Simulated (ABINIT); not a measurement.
# BaZrO₃: electron bands

BaZrO₃, cubic, space group Pm3̄m (No. 221); a = 4.191 Å. The bands below were taken from a PBE calculation by ABINIT (a plane-wave cutoff of 980 eV). Dots are the computed points. Zero is the top of the valence band.

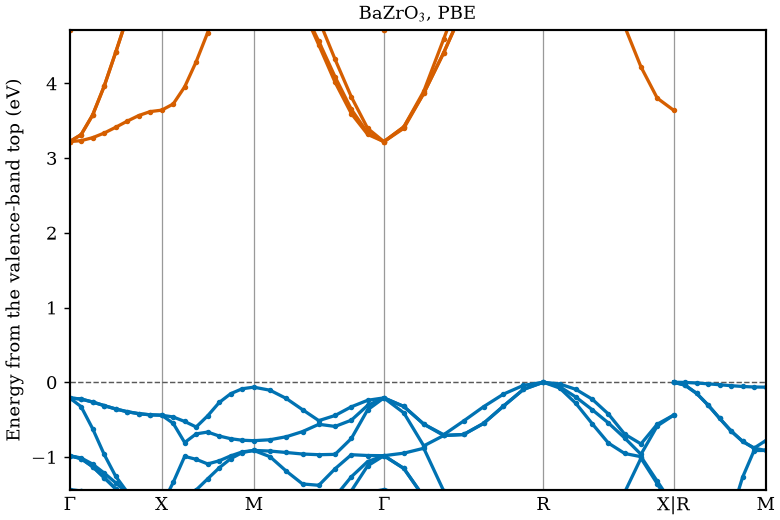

**Where on the path is the highest filled state?** At R.

**Where does the lowest empty state lie?** At Γ.

**Is the gap on this path direct, and how large is it?** Indirect, 3.22 eV; the smallest vertical gap is 3.43 eV.

Gaps from PBE tend to fall short of measured ones, often by a third or more. The run leaves out spin–orbit coupling, which splits some of these bands by up to a few tenths of an eV.

Wall times in the study that this comes from, which may hold more runs than are used here (ABINIT, PBE, BaZrO3, 5 atoms, cutoff 36 Ha), all on 1 thread of Arm Neoverse V1, shared host:

| run | k-mesh | wall time |
| --- | --- | --- |
| SCF | 6×6×6 | 1.9 min |
| bands | – | 2.7 min |

Each time is that of one step. Some steps read the files of earlier runs, which need not all be listed here.
